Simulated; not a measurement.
Ti4HN5: geometry relaxation (part 1 of 3)

- system: Ti4HN5 (slab, 10 atoms in the cell)
- method: DFT PBEsol, scalar-relativistic, plane waves, PAW, no spin polarisation

The structure derives from an entry of the Crystallography Open Database. The input holds or restrains some coordinates. Forces given for the steps count only the free coordinates. It belongs to a series of runs on one base structure; here: NH put at a hollow Ti-Ti-Ti site.

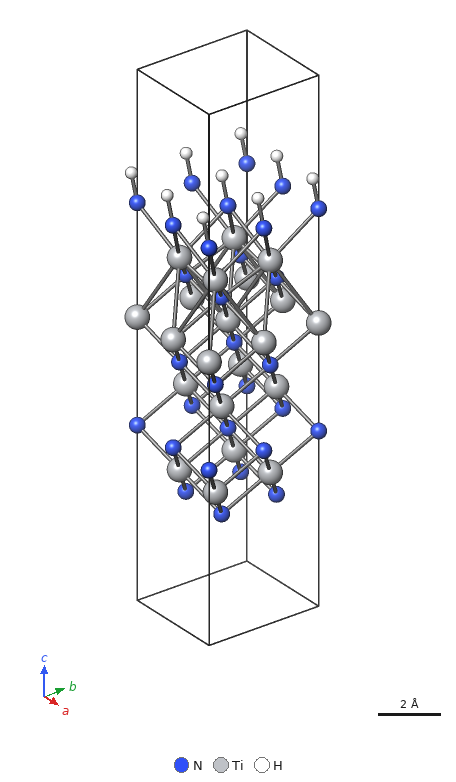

Fig. 1: The starting structure (ball-and-stick view of the 2 × 2 repeat of the cell, with the vacuum cut short, seen slightly off an axis). An atom can appear more than once, as a periodic image.

The input
```yaml
crystal:
  lattice:
    - [2.9726300471, 0.0, 0.0]
    - [-1.4863150236, 2.5743731369, 0.0]
    - [0.0, 0.0, 28.4949979444]
  atoms:
    - { symbol: "N", position: [0.3333333333, 0.6666666667, 0.2982979685] }
    - { symbol: Ti, position: [0.6666666667, 0.3333333333, 0.3408868866] }
    - { symbol: "N", position: [0.0, 0.0, 0.3834758048] }
    - { symbol: Ti, position: [0.3333333333, 0.6666666667, 0.4260647229] }
    - { symbol: "N", position: [0.6666666667, 0.3333333333, 0.4683796504] }
    - { symbol: Ti, position: [0.0, 0.0, 0.5115938127] }
    - { symbol: "N", position: [0.3333333333, 0.6666666667, 0.5551620097] }
    - { symbol: Ti, position: [0.6666666667, 0.3333333333, 0.5923171705] }
    - { symbol: "N", position: [0.0, 0.0, 0.6470636212] }
    - { symbol: H, position: [-0.0711935018, -0.0625277373, 0.6821574998] }
basis:
  ecutwfc: 420
kpoints:
  mp_grid: { grid: [12, 12, 1] }
hamiltonian:
  xc: pbesol
scf:
  occupations: { method: gaussian, width: 0.1 }
output:
  forces: true
  eigenvalues: true
  write_density: true
  write_potential: true
  elf: true
  volumetric_format: npy
relax:
  adjacent_minimum: "off"
  f_tol: 0.03
  max_steps: 70
  constraints: [{ sites: [0, 1, 2, 3] }]
efield:
  axis: 3
  dipole_correction: true
  ramp_width: 0.04
```

Machine: 4 threads of Intel Xeon (Sapphire Rapids), 32 GiB of memory available, shared host.

Launched with:
```bash
dft run input.yaml --threads 4 --pin off --max-ram 10240MiB --backend cpu --events-out ev --progress --plain --runs-dir out
```

Output
```
Engine: dft, x86_64-unknown-linux-gnu
Pseudopotentials: kind: paw
Pseudopotential: N, paw, valence charge 5, recommended cutoff 420 eV (normal), N.paw
Pseudopotential: Ti, paw, valence charge 12, recommended cutoff 420 eV (normal), Ti.paw
Pseudopotential: H, paw, valence charge 1, recommended cutoff 420 eV (normal), H.paw
Functional definition: PBEsol
  exchange = pbesol_x
  correlation = pbesol_c
Crystal: 10 atoms, lattice volume = 218.063 Å³
Basis set: ecut = 420 eV, 4163 PW (Γ), exchange–correlation on 40×40×384 points (8 copies of the dense FFT grid, shifted against one another)
Bands: 47, of which v1, the nominal top of the filled ones, is band 37 counted from 1 (36 counted from 0)
Symmetry: 1 space group operations
Space group: P1 (ITA 1), of the structure as read, at distance tolerance 6.0e-5 Å
k-points: 74 of 144 (time reversal used)
Non-local potential: N, projectors of the file, l = 0: 2, l = 1: 2, l = 2: 1
Non-local potential: Ti, projectors of the file, l = 0: 3, l = 1: 2, l = 2: 3, l = 3: 1
Non-local potential: H, projectors of the file, l = 0: 2, l = 1: 1
PAW form: soft (Blöchl's): semilocal exchange-correlation on the pseudo side does not see the compensation charge
PAW frozen core: N, regenerated for the run's functional, and the local potential with it (the file was generated under x = pbe(κ = 0.804, μ = 0.2195149727645171), c = pbe(β = 0.06672455060314922))
PAW frozen core: Ti, regenerated for the run's functional, and the local potential with it (the file was generated under x = pbe(κ = 0.804, μ = 0.2195149727645171), c = pbe(β = 0.06672455060314922))
PAW one-centre angular grid: N, 110 points (default); XC on 64 Gauss nodes
PAW one-centre angular grid: Ti, 590 points (default); XC on 64 Gauss nodes
PAW one-centre angular grid: H, 110 points (default); XC on 64 Gauss nodes
Initial density: superposition of atomic densities (neutral atoms: chi_scale 0, normalization atom), corrected by the library's trained network
Initial wavefunctions: pseudopotential atomic-orbital guess
Functional: x = pbesol(κ = 0.804, μ = 0.12345679012345678), c = pbesol(β = 0.046)
SCF iter   1: F=—  HF=-11815.567638 eV  |F-HF|=—  |Δ(HF+E_count)|=         —  Δρ=1.72e-2  dr2=7.57e0  ethr=1.77e-3  p=0.133 e·Å  D=1.10e-1 V/Å  ΔV_dip=-3.13 eV  dr2_dipole=4.01e0  V_vac-E_F(+/−)=4.44/7.57 eV  ⟨swp⟩=6.1  Hψ=15461  notcnv=0
efield: sawtooth ramp at fractional position 0.9702 (placed from the atoms, in the widest stretch of the axis that holds none; the zero of the levels goes with the place), width 0.0400; the density the first Hamiltonian is built on has a dipole p = 0.133 e·Å; the dipole correction subtracts the counter field D = 1.10e-1 V/Å, which shifts the + side's vacuum level by -3.13 eV against the − side's; the planar-averaged density in the ramp window peaks in size at 2.0e-5 e/Å³
preconditioner: auto → LDOS  [metal: Δε(μ)=0.026 eV  Ē_g=8.170 eV  σ=0.100 eV  W_gap=0.14  n_scr=20 (ndim 8)  ℏωp=16.3 eV  f_vac=0.554  D(μ)=3.97/eV (n_scr^D=16)  β→1.0]
SCF iter   2: F=—  HF=-11815.421900 eV  |F-HF|=—  |Δ(HF+E_count)|=   1.46e-1  Δρ=1.58e-2  dr2=4.18e0  ethr=1.77e-3  p=0.206 e·Å  D=1.71e-1 V/Å  ΔV_dip=-4.88 eV  dr2_dipole=1.33e0  V_vac-E_F(+/−)=3.37/8.25 eV  ⟨swp⟩=2.5  Hψ=5909  notcnv=0  defer=224
SCF iter   3: F=—  HF=-11815.323292 eV  |F-HF|=—  |Δ(HF+E_count)|=   9.86e-2  Δρ=6.07e-3  dr2=3.52e-1  ethr=1.77e-3  p=0.190 e·Å  D=1.58e-1 V/Å  ΔV_dip=-4.49 eV  dr2_dipole=1.87e-4  V_vac-E_F(+/−)=3.47/7.97 eV  ⟨swp⟩=2.0  Hψ=4691  notcnv=0  defer=233
SCF iter   4: F=—  HF=-11815.309861 eV  |F-HF|=—  |Δ(HF+E_count)|=   1.34e-2  Δρ=1.84e-3  dr2=8.35e-2  ethr=4.75e-4  p=0.184 e·Å  D=1.53e-1 V/Å  ΔV_dip=-4.36 eV  dr2_dipole=3.21e-2  V_vac-E_F(+/−)=3.63/7.99 eV  ⟨swp⟩=2.0  Hψ=4418  notcnv=0  defer=247
SCF iter   5: F=—  HF=-11815.307780 eV  |F-HF|=—  |Δ(HF+E_count)|=   2.08e-3  Δρ=4.24e-4  dr2=7.23e-4  ethr=1.13e-4  p=0.188 e·Å  D=1.56e-1 V/Å  ΔV_dip=-4.45 eV  dr2_dipole=1.46e-4  V_vac-E_F(+/−)=3.59/8.04 eV  ⟨swp⟩=1.6  Hψ=4112  notcnv=0  defer=247
SCF iter   6: F=—  HF=-11815.308258 eV  |F-HF|=—  |Δ(HF+E_count)|=   4.77e-4  Δρ=2.44e-4  dr2=6.40e-4  ethr=9.77e-7  p=0.188 e·Å  D=1.56e-1 V/Å  ΔV_dip=-4.45 eV  dr2_dipole=1.65e-4  V_vac-E_F(+/−)=3.59/8.04 eV  ⟨swp⟩=2.4  Hψ=5552  notcnv=0  defer=243
SCF iter   7: F=—  HF=-11815.308292 eV  |F-HF|=—  |Δ(HF+E_count)|=   3.47e-5  Δρ=9.18e-5  dr2=2.58e-5  ethr=8.64e-7  p=0.188 e·Å  D=1.56e-1 V/Å  ΔV_dip=-4.45 eV  dr2_dipole=1.05e-6  V_vac-E_F(+/−)=3.59/8.04 eV  ⟨swp⟩=1.9  Hψ=4372  notcnv=0  defer=243
SCF iter   8: F=-11815.308287 eV  HF=-11815.308305 eV  |F-HF|=1.76e-5  |Δ(HF+E_count)|=   1.28e-5  Δρ=6.03e-5  dr2=1.83e-5  ethr=3.04e-8  p=0.188 e·Å  D=1.56e-1 V/Å  ΔV_dip=-4.45 eV  dr2_dipole=1.17e-6  V_vac-E_F(+/−)=3.59/8.04 eV  ⟨swp⟩=24.7  Hψ=41802  notcnv=0
SCF 1 converged in 8 iterations: F = -11815.308287 eV  dr2 = 1.83e-5
  greatest PAW one-centre occupation: 0.999 electrons in one spin orbital (limit 2), on the Ti atom at site 1 (counted from 0), in its partial waves of l = 0
relax step   1: F+E_penalty+E_count = -11815.30828743 eV  Δ(F+E_penalty+E_count) = +0.000e0 eV  max|allowed force component| = 5.742e0 eV/Å  Δτ_max = 0.0000 Å  (8 SCF iters, dr2 threshold 2.25e-5 eV, accepted)
Initial density: handed on by an earlier stage of this run
Initial wavefunctions: those handed on with the density
iter 1 solved again at ethr=2.70e-3 eV; its pass at ethr=3.10e-3 eV (dr2=2.00e0 eV) is discarded
SCF iter   1: F=—  HF=-11816.980934 eV  |F-HF|=—  |Δ(HF+E_count)|=         —  Δρ=2.17e-2  dr2=2.01e0  ethr=2.70e-3  p=0.188 e·Å  D=1.56e-1 V/Å  ΔV_dip=-4.45 eV  dr2_dipole=2.90e-1  V_vac-E_F(+/−)=3.46/7.92 eV  ⟨swp⟩=1.0  Hψ=14460  notcnv=0  defer=165
efield: sawtooth ramp at fractional position 0.9702 (handed on by an earlier solve), width 0.0400; the density the first Hamiltonian is built on has a dipole p = 0.188 e·Å; the dipole correction subtracts the counter field D = 1.56e-1 V/Å, which shifts the + side's vacuum level by -4.45 eV against the − side's; the planar-averaged density in the ramp window peaks in size at 1.3e-6 e/Å³
preconditioner: auto → LDOS  [metal: Δε(μ)=0.012 eV  Ē_g=8.340 eV  σ=0.100 eV  W_gap=0.07  n_scr=20 (ndim 8)  ℏωp=16.3 eV  f_vac=0.561  D(μ)=3.51/eV (n_scr^D=14)  β→1.0]
SCF iter   2: F=—  HF=-11817.059416 eV  |F-HF|=—  |Δ(HF+E_count)|=   7.85e-2  Δρ=2.46e-2  dr2=1.65e0  ethr=2.70e-3  p=0.269 e·Å  D=2.23e-1 V/Å  ΔV_dip=-6.36 eV  dr2_dipole=1.84e-2  V_vac-E_F(+/−)=1.66/8.02 eV  ⟨swp⟩=4.0  Hψ=6965  notcnv=0  defer=180
SCF iter   3: F=—  HF=-11816.721302 eV  |F-HF|=—  |Δ(HF+E_count)|=   3.38e-1  Δρ=2.96e-3  dr2=8.59e-2  ethr=2.22e-3  p=0.223 e·Å  D=1.85e-1 V/Å  ΔV_dip=-5.28 eV  dr2_dipole=1.05e-2  V_vac-E_F(+/−)=2.73/8.01 eV  ⟨swp⟩=2.2  Hψ=6040  notcnv=0  defer=255
SCF iter   4: F=—  HF=-11816.717719 eV  |F-HF|=—  |Δ(HF+E_count)|=   3.58e-3  Δρ=8.27e-4  dr2=1.24e-2  ethr=1.16e-4  p=0.213 e·Å  D=1.77e-1 V/Å  ΔV_dip=-5.03 eV  dr2_dipole=6.32e-3  V_vac-E_F(+/−)=3.00/8.03 eV  ⟨swp⟩=2.2  Hψ=4878  notcnv=0  defer=265
SCF iter   5: F=—  HF=-11816.717249 eV  |F-HF|=—  |Δ(HF+E_count)|=   4.70e-4  Δρ=3.15e-4  dr2=1.24e-3  ethr=1.67e-5  p=0.215 e·Å  D=1.78e-1 V/Å  ΔV_dip=-5.08 eV  dr2_dipole=4.08e-4  V_vac-E_F(+/−)=2.96/8.04 eV  ⟨swp⟩=2.2  Hψ=3960  notcnv=0  defer=265
SCF iter   6: F=—  HF=-11816.717289 eV  |F-HF|=—  |Δ(HF+E_count)|=   3.94e-5  Δρ=1.26e-4  dr2=2.85e-5  ethr=1.35e-7  p=0.215 e·Å  D=1.79e-1 V/Å  ΔV_dip=-5.09 eV  dr2_dipole=1.57e-6  V_vac-E_F(+/−)=2.95/8.04 eV  ⟨swp⟩=27.4  Hψ=46253  notcnv=0
SCF iter   7: F=-11816.717281 eV  HF=-11816.717281 eV  |F-HF|=2.60e-7  |Δ(HF+E_count)|=   8.04e-6  Δρ=2.15e-5  dr2=2.03e-6  ethr=3.85e-8  p=0.215 e·Å  D=1.79e-1 V/Å  ΔV_dip=-5.09 eV  dr2_dipole=3.84e-7  V_vac-E_F(+/−)=2.95/8.04 eV  ⟨swp⟩=16.1  Hψ=37189  notcnv=0
SCF 2 converged in 7 iterations: F = -11816.717281 eV  dr2 = 2.03e-6
  greatest PAW one-centre occupation: 0.999 electrons in one spin orbital (limit 2), on the Ti atom at site 7 (counted from 0), in its partial waves of l = 0
relax step   2: F+E_penalty+E_count = -11816.71728095 eV  Δ(F+E_penalty+E_count) = -1.409e0 eV  max|allowed force component| = 2.193e0 eV/Å  Δτ_max = 0.1994 Å  (7 SCF iters, dr2 threshold 1.00e-4 eV, accepted)
iter 1 solved again at ethr=1.54e-3 eV; its pass at ethr=3.10e-3 eV (dr2=1.14e0 eV) is discarded
SCF iter   1: F=—  HF=-11817.011902 eV  |F-HF|=—  |Δ(HF+E_count)|=         —  Δρ=1.57e-2  dr2=1.16e0  ethr=1.54e-3  p=0.215 e·Å  D=1.79e-1 V/Å  ΔV_dip=-5.09 eV  dr2_dipole=2.70e-1  V_vac-E_F(+/−)=2.95/8.04 eV  ⟨swp⟩=1.1  Hψ=12911  notcnv=0  defer=195
efield: sawtooth ramp at fractional position 0.9702 (handed on by an earlier solve), width 0.0400; the density the first Hamiltonian is built on has a dipole p = 0.215 e·Å; the dipole correction subtracts the counter field D = 1.79e-1 V/Å, which shifts the + side's vacuum level by -5.09 eV against the − side's; the planar-averaged density in the ramp window peaks in size at 4.5e-6 e/Å³
preconditioner: auto → LDOS  [metal: Δε(μ)=0.004 eV  Ē_g=8.351 eV  σ=0.100 eV  W_gap=0.02  n_scr=20 (ndim 8)  ℏωp=16.3 eV  f_vac=0.567  D(μ)=4.04/eV (n_scr^D=16)  β→1.0]
SCF iter   2: F=—  HF=-11816.932491 eV  |F-HF|=—  |Δ(HF+E_count)|=   7.94e-2  Δρ=9.29e-3  dr2=3.12e-1  ethr=1.54e-3  p=0.274 e·Å  D=2.28e-1 V/Å  ΔV_dip=-6.49 eV  dr2_dipole=6.39e-3  V_vac-E_F(+/−)=1.58/8.06 eV  ⟨swp⟩=3.7  Hψ=6775  notcnv=0  defer=209
SCF iter   3: F=—  HF=-11816.875670 eV  |F-HF|=—  |Δ(HF+E_count)|=   5.68e-2  Δρ=4.66e-3  dr2=5.57e-2  ethr=4.21e-4  p=0.244 e·Å  D=2.03e-1 V/Å  ΔV_dip=-5.78 eV  dr2_dipole=2.98e-3  V_vac-E_F(+/−)=2.29/8.07 eV  ⟨swp⟩=3.1  Hψ=6418  notcnv=0  defer=225
SCF iter   4: F=—  HF=-11816.865940 eV  |F-HF|=—  |Δ(HF+E_count)|=   9.73e-3  Δρ=5.40e-4  dr2=4.02e-3  ethr=7.52e-5  p=0.243 e·Å  D=2.02e-1 V/Å  ΔV_dip=-5.75 eV  dr2_dipole=1.34e-3  V_vac-E_F(+/−)=2.32/8.07 eV  ⟨swp⟩=2.7  Hψ=5758  notcnv=0  defer=205
SCF iter   5: F=—  HF=-11816.865880 eV  |F-HF|=—  |Δ(HF+E_count)|=   5.98e-5  Δρ=1.68e-4  dr2=3.30e-4  ethr=5.44e-6  p=0.243 e·Å  D=2.01e-1 V/Å  ΔV_dip=-5.73 eV  dr2_dipole=9.65e-5  V_vac-E_F(+/−)=2.34/8.07 eV  ⟨swp⟩=2.3  Hψ=4673  notcnv=0  defer=205
SCF iter   6: F=—  HF=-11816.865902 eV  |F-HF|=—  |Δ(HF+E_count)|=   2.18e-5  Δρ=1.05e-4  dr2=4.53e-5  ethr=1.35e-7  p=0.242 e·Å  D=2.01e-1 V/Å  ΔV_dip=-5.72 eV  dr2_dipole=8.55e-7  V_vac-E_F(+/−)=2.35/8.08 eV  ⟨swp⟩=28.1  Hψ=43826  notcnv=0
SCF iter   7: F=-11816.865905 eV  HF=-11816.865904 eV  |F-HF|=7.33e-7  |Δ(HF+E_count)|=   2.52e-6  Δρ=3.46e-5  dr2=3.15e-6  ethr=6.12e-8  p=0.242 e·Å  D=2.01e-1 V/Å  ΔV_dip=-5.72 eV  dr2_dipole=4.52e-7  V_vac-E_F(+/−)=2.36/8.07 eV  ⟨swp⟩=18.6  Hψ=39415  notcnv=0
SCF 3 converged in 7 iterations: F = -11816.865905 eV  dr2 = 3.15e-6
relax step   3: F+E_penalty+E_count = -11816.86590502 eV  Δ(F+E_penalty+E_count) = -1.486e-1 eV  max|allowed force component| = 9.140e-1 eV/Å  Δτ_max = 0.1933 Å  (7 SCF iters, dr2 threshold 1.00e-4 eV, accepted)
SCF iter   1: F=—  HF=-11816.868245 eV  |F-HF|=—  |Δ(HF+E_count)|=         —  Δρ=3.03e-3  dr2=3.14e-2  ethr=2.61e-4  p=0.242 e·Å  D=2.01e-1 V/Å  ΔV_dip=-5.72 eV  dr2_dipole=6.03e-3  V_vac-E_F(+/−)=2.36/8.08 eV  ⟨swp⟩=2.0  Hψ=6557  notcnv=0  defer=110
efield: sawtooth ramp at fractional position 0.9702 (handed on by an earlier solve), width 0.0400; the density the first Hamiltonian is built on has a dipole p = 0.242 e·Å; the dipole correction subtracts the counter field D = 2.01e-1 V/Å, which shifts the + side's vacuum level by -5.72 eV against the − side's; the planar-averaged density in the ramp window peaks in size at 4.6e-6 e/Å³
preconditioner: auto → LDOS  [metal: Δε(μ)=0.009 eV  Ē_g=8.390 eV  σ=0.100 eV  W_gap=0.05  n_scr=20 (ndim 8)  ℏωp=16.3 eV  f_vac=0.565  D(μ)=3.80/eV (n_scr^D=16)  β→1.0]
SCF iter   2: F=—  HF=-11816.866631 eV  |F-HF|=—  |Δ(HF+E_count)|=   1.61e-3  Δρ=2.71e-3  dr2=1.96e-2  ethr=4.24e-5  p=0.239 e·Å  D=1.98e-1 V/Å  ΔV_dip=-5.64 eV  dr2_dipole=6.40e-5  V_vac-E_F(+/−)=2.43/8.08 eV  ⟨swp⟩=2.3  Hψ=5558  notcnv=0  defer=132
SCF iter   3: F=—  HF=-11816.863178 eV  |F-HF|=—  |Δ(HF+E_count)|=   3.45e-3  Δρ=5.56e-4  dr2=1.22e-3  ethr=2.65e-5  p=0.239 e·Å  D=1.98e-1 V/Å  ΔV_dip=-5.65 eV  dr2_dipole=2.37e-4  V_vac-E_F(+/−)=2.43/8.08 eV  ⟨swp⟩=2.8  Hψ=4716  notcnv=0  defer=132
SCF iter   4: F=—  HF=-11816.863046 eV  |F-HF|=—  |Δ(HF+E_count)|=   1.32e-4  Δρ=8.48e-5  dr2=6.86e-5  ethr=1.65e-6  p=0.239 e·Å  D=1.98e-1 V/Å  ΔV_dip=-5.65 eV  dr2_dipole=2.97e-5  V_vac-E_F(+/−)=2.42/8.08 eV  ⟨swp⟩=3.0  Hψ=5421  notcnv=0  defer=128
SCF iter   5: F=-11816.863041 eV  HF=-11816.863047 eV  |F-HF|=6.22e-6  |Δ(HF+E_count)|=   9.69e-7  Δρ=2.10e-5  dr2=6.34e-6  ethr=9.27e-8  p=0.239 e·Å  D=1.98e-1 V/Å  ΔV_dip=-5.65 eV  dr2_dipole=2.30e-6  V_vac-E_F(+/−)=2.42/8.07 eV  ⟨swp⟩=24.3  Hψ=41441  notcnv=0
SCF 4 converged in 5 iterations: F = -11816.863041 eV  dr2 = 6.34e-6
```

Time and hardware: the PBEsol relaxation behind this (10 atoms in its input) took 2.5 min of wall time on 4 threads of Intel Xeon Platinum 8488C (Sapphire Rapids). The machine was shared, and the program was a development build.
